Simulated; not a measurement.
## Single-point calculation, with input and output: CrGa15P16 (part 1 of 2)

CrGa15P16 (defect cell, 32 atoms in the cell), computed with DFT, PBE, plane waves, PAW, spin-polarised.

The structure derives from a Materials Project entry. Figures and captions count atoms from 1; the log counts them from 0 in places.

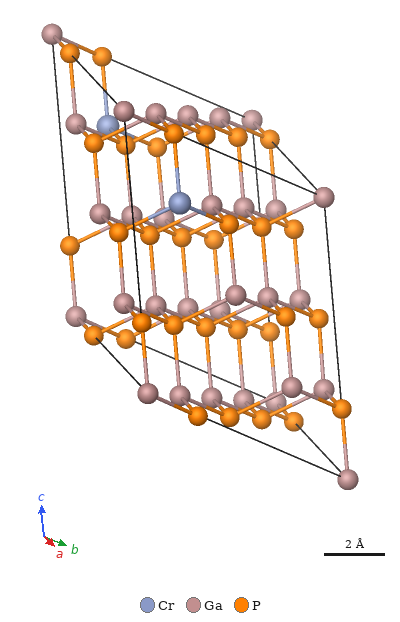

*The structure (ball-and-stick view of the cell of the calculation, seen slightly off an axis). An atom can appear more than once, as a periodic image.*

Input file
```yaml
crystal:
  lattice:
    - [-5.5051169764, 5.5051169764, -5.5051169764]
    - [5.5051169764, -5.5051169764, -5.5051169764]
    - [-5.5051169764, -5.5051169764, 5.5051169764]
  atoms:
    - { symbol: Cr, position: [0.0, 0.25, 0.75], spin: 3.0 }
    - { symbol: Ga, position: [0.7503656489, 0.25, 0.999692016] }
    - { symbol: Ga, position: [0.5, 0.25, 0.25] }
    - { symbol: Ga, position: [0.249692016, 0.0003656489, 0.75] }
    - { symbol: Ga, position: [0.249692016, 0.25, 0.5003656489] }
    - { symbol: Ga, position: [1.0, 1.0003656489, 0.999692016] }
    - { symbol: Ga, position: [0.750307984, 0.000307984, 0.2506736329] }
    - { symbol: Ga, position: [0.5, 0.75, 0.75] }
    - { symbol: Ga, position: [0.5006736329, 0.000307984, 0.500307984] }
    - { symbol: Ga, position: [0.2496343511, 0.7493263671, 0.9996343511] }
    - { symbol: Ga, position: [0.0, 0.75, 0.25] }
    - { symbol: Ga, position: [0.7503656489, 0.499692016, 0.75] }
    - { symbol: Ga, position: [0.750307984, 0.7506736329, 0.500307984] }
    - { symbol: Ga, position: [0.4993263671, 0.4996343511, 0.9996343511] }
    - { symbol: Ga, position: [0.2496343511, 0.4996343511, 0.2493263671] }
    - { symbol: Ga, position: [0.0, 0.499692016, 0.5003656489] }
    - { symbol: P, position: [0.0, 0.4960427844, 0.75] }
    - { symbol: P, position: [0.7498753459, 0.4998958539, -0.0001041461] }
    - { symbol: P, position: [0.5000205079, 0.5001246541, 0.2500205079] }
    - { symbol: P, position: [0.2460427844, 0.25, 0.75] }
    - { symbol: P, position: [0.2498958539, 0.4998958539, 0.4998753459] }
    - { symbol: P, position: [0.0, 0.25, -0.0039572156] }
    - { symbol: P, position: [0.7501041461, 0.25, 0.2499794921] }
    - { symbol: P, position: [0.4999794921, 0.0001041461, 0.75] }
    - { symbol: P, position: [0.4999794921, 0.25, 0.5001041461] }
    - { symbol: P, position: [0.2498958539, -0.0001246541, -0.0001041461] }
    - { symbol: P, position: [0.0, 0.0001041461, 0.2499794921] }
    - { symbol: P, position: [0.7501041461, 0.7499794921, 0.75] }
    - { symbol: P, position: [0.7539572156, 0.0039572156, 0.5039572156] }
    - { symbol: P, position: [0.5000205079, 0.7500205079, 0.0001246541] }
    - { symbol: P, position: [0.2501246541, 0.7500205079, 0.2500205079] }
    - { symbol: P, position: [0.0, 0.7499794921, 0.5001041461] }
  host:
    lattice:
      - [0.0, 2.7525584882, 2.7525584882]
      - [2.7525584882, 0.0, 2.7525584882]
      - [2.7525584882, 2.7525584882, 0.0]
    atoms:
      - { symbol: Ga, position: [0.0, 0.0, 0.0] }
      - { symbol: P, position: [0.25, 0.25, 0.25] }
basis:
  ecutwfc: 420
  xc_grid: 2
kpoints:
  mp_grid: { grid: [2, 2, 2], shift: [0.5, 0.5, 0.5] }
hamiltonian:
  xc: pbe
scf:
  occupations: { method: gaussian, width: 0.01 }
  mixing: { algorithm: anderson, beta: 0.2, ndim: 2 }
output:
  forces: true
  eigenvalues: true
magnetization:
  spin_polarized: true
```

Run as:
```bash
dft run input.yaml --threads 4 --pin off --max-ram 10240MiB --backend cpu --events-out ev --progress --plain --runs-dir out
```

Log
```
Engine: dft, x86_64-unknown-linux-gnu
Pseudopotentials: kind: paw
Pseudopotential: Cr, paw, valence charge 14, recommended cutoff 420 eV (normal), Cr.paw
Pseudopotential: Ga, paw, valence charge 13, recommended cutoff 420 eV (normal), Ga.paw
Pseudopotential: P, paw, valence charge 5, recommended cutoff 420 eV (normal), P.paw
Functional definition: PBE
  parameter kappa = 0.804
  parameter beta = 0.06672455060314922
  exchange = pbe_x(kappa = kappa, mu = beta*pi^2/3)
  correlation = pbe_c(beta = beta)
Crystal: 32 atoms, lattice volume = 667.359 Å³
Basis set: ecut = 420 eV, 13067 PW (Γ), exchange–correlation on 128×128×128 points (8 copies of the dense FFT grid, shifted against one another)
Bands: 178, of which v1, the nominal top of the filled ones, is band 145 counted from 1 (144 counted from 0)
Symmetry: 24 space group operations
Space group: I-43m (ITA 217), of the structure as read, at distance tolerance 8.7e-5 Å
Magnetic group: BNS 217.78 (UNI 1580), of the structure as read, at distance tolerance 8.7e-5 Å
k-points: 2 of 8 (time reversal used)
Non-local potential: Cr, projectors of the file, l = 0: 3, l = 1: 2, l = 2: 3, l = 3: 1
Non-local potential: Ga, projectors of the file, l = 0: 2, l = 1: 2, l = 2: 3, l = 3: 1
Non-local potential: P, projectors of the file, l = 0: 2, l = 1: 2, l = 2: 2
PAW form: soft (Blöchl's): semilocal exchange-correlation on the pseudo side does not see the compensation charge
PAW one-centre angular grid: Cr, 590 points (default); XC on 64 Gauss nodes
PAW one-centre angular grid: Ga, 590 points (default); XC on 64 Gauss nodes
PAW one-centre angular grid: P, 110 points (default); XC on 64 Gauss nodes
Initial density: superposition of atomic densities (chi_scale 0.1, normalization cell)
Starting moments: Σ|m| = 3 μB on 1 of 32 sites
Initial wavefunctions: pseudopotential atomic-orbital guess
Functional: x = pbe(κ = 0.804, μ = 0.2195149727645171), c = pbe(β = 0.06672455060314922)
SCF iter   1: F=—  HF=-72230.354664 eV  |F-HF|=—  |Δ(HF+E_count)|=         —  Δρ=2.92e-2 (↑2.92e-2 ↓2.56e-2)  dr2=2.31e1  dr2_m=1.45e-1  M=3.000 μB ∫|m|=3.281 μB  β_m=0.80  ethr=3.10e-3  ⟨swp⟩=8.0  Hψ=2884  notcnv=0  defer=11
Mixer restart at iter 1: flushing history
preconditioner: auto → Resta (q_TF=auto, 2.373 Å⁻¹)  ε∞=4.5  [insulator: Δε(μ)=0.181 eV  Ē_g=12.916 eV  σ=0.010 eV  W_gap=0.83  n_scr=140 (ndim 2)  ℏωp=24.1 eV  f_vac=0.000  D(μ)=52.98/eV (n_scr^D=626)  ε∞_Penn≈4.5]
spin=Collinear: Resta preconditioning applied to the charge; magnetization (m = ρ↑ − ρ↓) channel mixes plain (no charge-response kernel on spin).
SCF iter   2: F=—  HF=-72228.230463 eV  |F-HF|=—  |Δ(HF+E_count)|=    2.12e0  Δρ=2.01e-2 (↑1.82e-2 ↓2.01e-2)  dr2=1.06e1  dr2_m=5.72e-2  M=3.000 μB ∫|m|=3.408 μB  β_m=0.80  ethr=3.10e-3  ⟨swp⟩=3.0  Hψ=1438  notcnv=0  defer=99  κ⁻¹=1.0e0(r=1)
SCF iter   3: F=—  HF=-72226.382709 eV  |F-HF|=—  |Δ(HF+E_count)|=    1.85e0  Δρ=1.19e-2 (↑1.19e-2 ↓1.12e-2)  dr2=3.07e0  dr2_m=2.77e-2  M=3.000 μB ∫|m|=3.626 μB  β_m=0.80  ethr=3.10e-3  ⟨swp⟩=3.0  Hψ=942  notcnv=0  defer=107  κ⁻¹=1.0e0(r=1)
SCF iter   4: F=—  HF=-72225.950177 eV  |F-HF|=—  |Δ(HF+E_count)|=   4.33e-1  Δρ=7.68e-3 (↑7.19e-3 ↓7.68e-3)  dr2=1.22e0  dr2_m=4.99e-3  M=3.000 μB ∫|m|=3.689 μB  β_m=0.80  ethr=1.06e-3  ⟨swp⟩=2.2  Hψ=796  notcnv=0  defer=107  κ⁻¹=1.0e0(r=1)
SCF iter   5: F=—  HF=-72225.883429 eV  |F-HF|=—  |Δ(HF+E_count)|=   6.67e-2  Δρ=3.98e-3 (↑3.12e-3 ↓3.98e-3)  dr2=2.68e-1  dr2_m=1.64e-2  M=3.000 μB ∫|m|=3.703 μB  β_m=0.80  ethr=4.23e-4  ⟨swp⟩=3.0  Hψ=1122  notcnv=0  defer=107  κ⁻¹=1.0e0(r=1)
SCF iter   6: F=—  HF=-72225.875408 eV  |F-HF|=—  |Δ(HF+E_count)|=         —  Δρ=2.18e-3 (↑2.06e-3 ↓2.18e-3)  dr2=1.28e-1  dr2_m=3.30e-3  M=3.000 μB ∫|m|=3.674 μB  β_m=0.80  ethr=9.27e-5  ⟨swp⟩=2.5  Hψ=821  notcnv=0  defer=111
Mixer restart at iter 6: flushing history
SCF iter   7: F=—  HF=-72225.890217 eV  |F-HF|=—  |Δ(HF+E_count)|=   1.48e-2  Δρ=1.68e-3 (↑1.64e-3 ↓1.68e-3)  dr2=8.69e-2  dr2_m=4.34e-4  M=3.000 μB ∫|m|=3.664 μB  β_m=0.80  ethr=4.45e-5  ⟨swp⟩=2.5  Hψ=791  notcnv=0  defer=110  κ⁻¹=1.0e0(r=1)
SCF iter   8: F=—  HF=-72225.931429 eV  |F-HF|=—  |Δ(HF+E_count)|=   4.12e-2  Δρ=7.51e-4 (↑7.51e-4 ↓7.23e-4)  dr2=1.84e-2  dr2_m=7.34e-4  M=3.000 μB ∫|m|=3.646 μB  β_m=0.80  ethr=3.01e-5  ⟨swp⟩=2.2  Hψ=936  notcnv=0  defer=110  κ⁻¹=1.0e0(r=1)
SCF iter   9: F=—  HF=-72225.939486 eV  |F-HF|=—  |Δ(HF+E_count)|=   8.06e-3  Δρ=5.06e-4 (↑5.06e-4 ↓4.83e-4)  dr2=1.09e-2  dr2_m=2.07e-4  M=3.000 μB ∫|m|=3.650 μB  β_m=0.80  ethr=6.37e-6  ⟨swp⟩=2.2  Hψ=767  notcnv=0  defer=110  κ⁻¹=1.0e0(r=1)
SCF iter  10: F=—  HF=-72225.945662 eV  |F-HF|=—  |Δ(HF+E_count)|=   6.18e-3  Δρ=2.90e-4 (↑2.89e-4 ↓2.90e-4)  dr2=3.94e-3  dr2_m=6.57e-6  M=3.000 μB ∫|m|=3.661 μB  β_m=0.80  ethr=3.77e-6  ⟨swp⟩=2.5  Hψ=976  notcnv=0  defer=110  κ⁻¹=1.0e0(r=1)
SCF iter  11: F=—  HF=-72225.945953 eV  |F-HF|=—  |Δ(HF+E_count)|=   2.92e-4  Δρ=2.39e-4 (↑2.39e-4 ↓2.35e-4)  dr2=2.11e-3  dr2_m=3.65e-6  M=3.000 μB ∫|m|=3.662 μB  β_m=0.80  ethr=1.36e-6  ⟨swp⟩=1.2  Hψ=713  notcnv=0  defer=110  κ⁻¹=1.0e0(r=1)
SCF iter  12: F=—  HF=-72225.946270 eV  |F-HF|=—  |Δ(HF+E_count)|=   3.17e-4  Δρ=1.81e-4 (↑1.81e-4 ↓1.72e-4)  dr2=6.99e-4  dr2_m=1.16e-6  M=3.000 μB ∫|m|=3.664 μB  β_m=0.80  ethr=7.29e-7  ⟨swp⟩=2.0  Hψ=998  notcnv=0  defer=110  κ⁻¹=1.0e0(r=1)
SCF iter  13: F=—  HF=-72225.946625 eV  |F-HF|=—  |Δ(HF+E_count)|=   3.55e-4  Δρ=1.46e-4 (↑1.46e-4 ↓1.43e-4)  dr2=4.65e-4  dr2_m=2.38e-7  M=3.000 μB ∫|m|=3.663 μB  β_m=0.80  ethr=2.42e-7  ⟨swp⟩=1.0  Hψ=712  notcnv=0  defer=110  κ⁻¹=1.0e0(r=1)
SCF iter  14: F=—  HF=-72225.947298 eV  |F-HF|=—  |Δ(HF+E_count)|=   6.73e-4  Δρ=5.70e-5 (↑5.68e-5 ↓5.70e-5)  dr2=1.06e-4  dr2_m=4.67e-7  M=3.000 μB ∫|m|=3.659 μB  β_m=0.80  ethr=1.61e-7  ⟨swp⟩=2.0  Hψ=985  notcnv=0  defer=110  κ⁻¹=1.0e0(r=1)
SCF iter  15: F=—  HF=-72225.947297 eV  |F-HF|=—  |Δ(HF+E_count)|=   1.11e-6  Δρ=4.57e-5 (↑4.49e-5 ↓4.57e-5)  dr2=6.98e-5  dr2_m=2.79e-8  M=3.000 μB ∫|m|=3.660 μB  β_m=0.80  ethr=3.68e-8  ⟨swp⟩=2.0  Hψ=803  notcnv=0  defer=110  κ⁻¹=1.0e0(r=1)
SCF iter  16: F=—  HF=-72225.947305 eV  |F-HF|=—  |Δ(HF+E_count)|=   7.97e-6  Δρ=1.69e-5 (↑1.69e-5 ↓1.66e-5)  dr2=8.99e-6  dr2_m=3.78e-8  M=3.000 μB ∫|m|=3.660 μB  β_m=0.80  ethr=2.42e-8  ⟨swp⟩=2.0  Hψ=866  notcnv=0  defer=110  κ⁻¹=1.0e0(r=1)
SCF iter  17: F=—  HF=-72225.947305 eV  |F-HF|=—  |Δ(HF+E_count)|=   6.42e-7  Δρ=1.09e-5 (↑1.07e-5 ↓1.09e-5)  dr2=3.64e-6  dr2_m=1.44e-8  M=3.000 μB ∫|m|=3.660 μB  β_m=0.80  ethr=3.11e-9  ⟨swp⟩=2.0  Hψ=849  notcnv=0  defer=110  κ⁻¹=1.0e0(r=1)
SCF iter  18: F=—  HF=-72225.947305 eV  |F-HF|=—  |Δ(HF+E_count)|=   2.17e-7  Δρ=8.04e-6 (↑7.78e-6 ↓8.04e-6)  dr2=2.04e-6  dr2_m=2.39e-9  M=3.000 μB ∫|m|=3.660 μB  β_m=0.80  ethr=1.26e-9  ⟨swp⟩=2.0  Hψ=776  notcnv=0  defer=110  κ⁻¹=1.0e0(r=1)
SCF iter  19: F=—  HF=-72225.947306 eV  |F-HF|=—  |Δ(HF+E_count)|=   3.87e-7  Δρ=5.17e-6 (↑5.14e-6 ↓5.17e-6)  dr2=9.17e-7  dr2_m=6.84e-10  M=3.000 μB ∫|m|=3.660 μB  β_m=0.80  ethr=7.07e-10  ⟨swp⟩=2.5  Hψ=896  notcnv=0  defer=110  κ⁻¹=1.0e0(r=1)
SCF iter  20: F=—  HF=-72225.947306 eV  |F-HF|=—  |Δ(HF+E_count)|=   3.40e-7  Δρ=3.89e-6 (↑3.89e-6 ↓3.74e-6)  dr2=4.62e-7  dr2_m=4.67e-10  M=3.000 μB ∫|m|=3.660 μB  β_m=0.80  ethr=3.17e-10  ⟨swp⟩=1.8  Hψ=732  notcnv=0  defer=110  κ⁻¹=1.0e0(r=1)
SCF iter  21: F=—  HF=-72225.947306 eV  |F-HF|=—  |Δ(HF+E_count)|=   2.37e-7  Δρ=3.10e-6 (↑3.10e-6 ↓3.00e-6)  dr2=2.34e-7  dr2_m=1.54e-10  M=3.000 μB ∫|m|=3.660 μB  β_m=0.80  ethr=1.60e-10  ⟨swp⟩=2.0  Hψ=858  notcnv=0  defer=110  κ⁻¹=1.0e0(r=1)
SCF iter  22: F=—  HF=-72225.947306 eV  |F-HF|=—  |Δ(HF+E_count)|=   6.26e-8  Δρ=2.56e-6 (↑2.56e-6 ↓2.52e-6)  dr2=1.46e-7  dr2_m=3.62e-11  M=3.000 μB ∫|m|=3.660 μB  β_m=0.80  ethr=8.10e-11  ⟨swp⟩=2.0  Hψ=807  notcnv=0  defer=110  κ⁻¹=1.0e0(r=1)
SCF iter  23: F=-72225.947306 eV  HF=-72225.947306 eV  |F-HF|=1.05e-8  |Δ(HF+E_count)|=   1.40e-9  Δρ=1.89e-6 (↑1.89e-6 ↓1.89e-6)  dr2=7.88e-8  dr2_m=1.43e-11  M=3.000 μB ∫|m|=3.660 μB  ethr=3.46e-11  ⟨swp⟩=13.5  Hψ=3471  notcnv=0
SCF 1 converged in 23 iterations: F = -72225.947306 eV  dr2 = 7.88e-8
  greatest PAW one-centre occupation: 1.000 electrons in one spin orbital (limit 2), on the Cr atom at site 0 (counted from 0), in its partial waves of l = 0
```

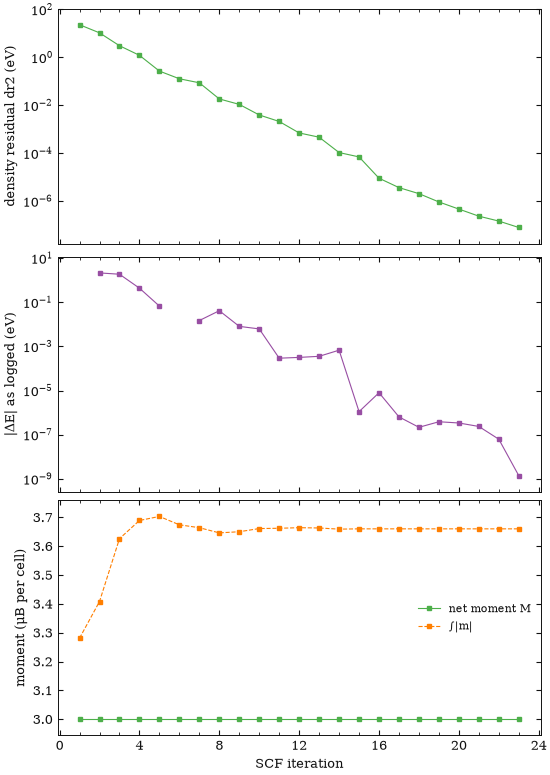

*Convergence of the self-consistent field: density residual dr2, size of the energy change and magnetic moment against the SCF iteration.*

The residual falls at every step. The net moment stays at 3.0 μB per cell.

```
this state was not tested for a lower state beside it, because the mixer in use, unlike msr1, does not test its closes by its own steps (another_mixer; see scf.mixing.algorithm and scf.lower_state_search)
SCF converged after 23 iterations
Magnetization: 3.0000 μB (146.0000 up, 143.0000 down)
Absolute magnetization: 3.6490 μB (∫|ρ↑−ρ↓|, with the PAW one-centre terms)
Spin contamination: 0.2040 ħ² per cell (⟨S²⟩ above its minimum at these occupations)
Per-site moments (μB) at R_I (Å): [(2.5192538141628673, 0.9677468469517087), (0.00688004132208348, 0.9832801674730273), (0.002356035574995128, 0.983748073038482), (0.006880041322083391, 0.9832801674730273), (0.0068800413220834675, 0.983280167473027), (0.006880041322083635, 0.983280167473027), (0.0068800413220834146, 0.9832801674730274), (0.0023560355749952435, 0.983748073038482), (0.006880041322083448, 0.983280167473027), (0.006880041322083451, 0.9832801674730267), (0.0023560355749953354, 0.983748073038482), (0.0068800413220835, 0.9832801674730273), (0.006880041322083372, 0.9832801674730273), (0.0068800413220833365, 0.9832801674730273), (0.006880041322083371, 0.9832801674730268), (0.006880041322083494, 0.9832801674730273), (-0.048026117318667814, 0.9677468469517087), (-0.0001470021871063993, 0.9832801674730273), (-0.00014700218710630753, 0.9832801674730268), (-0.04802611731866793, 0.9677468469517087), (-0.00014700218710629473, 0.983280167473027), (-0.048026117318667544, 0.9677468469517087), (-0.00014700218710625624, 0.9832801674730274), (-0.00014700218710625941, 0.9832801674730273), (-0.00014700218710632536, 0.983280167473027), (-0.0001470021871064133, 0.9832801674730273), (-0.00014700218710639995, 0.9832801674730274), (-0.00014700218710635062, 0.983280167473027), (-0.04802611731866752, 0.9677468469517087), (-0.00014700218710623998, 0.9832801674730267), (-0.00014700218710631704, 0.9832801674730276), (-0.00014700218710636892, 0.9832801674730273)]
Free energy (F): -72225.947306 eV
Harris-Foulkes:  -72225.947306 eV  (|F-HF|=1.05e-8)
Internal energy: -72225.944656 eV  (E = F + TS)
E sigma→0 (E₀):  -72225.945981 eV
Entropy (-TS):   -0.002650 eV (-0.083 meV/atom)
Fermi energy:    7.380028 eV
--- Per-component energies (eV) ---
  E_band       = -1251.421999
  E_kinetic    = 3190.153056
  E_local      = -35424.979980  (includes V_loc(G=0)·N_el)
  E_nonlocal   = 6998.455305
  E_hartree    = 16267.893707
  E_xc         = -2153.237929
  E_vxc        = -2011.391650  (∫ρ·V_xc dr)
  E_paw        = -40144.415255  (= ΣΔE_a)
  E_vpaw       = -6539.411646  (= ΣTr[D̂ρ^β])
  E_aug_tail   = -0.000863  (compensation charges beyond the density's cutoff)
  E_ewald      = -20959.812697
  E_smearing   = -0.002650  (= −TS)
  E_closure    = 0.000000  (closes the sum)
  Σ components = -72225.947306   (vs F -72225.947306, Δ=0.00e0)
```
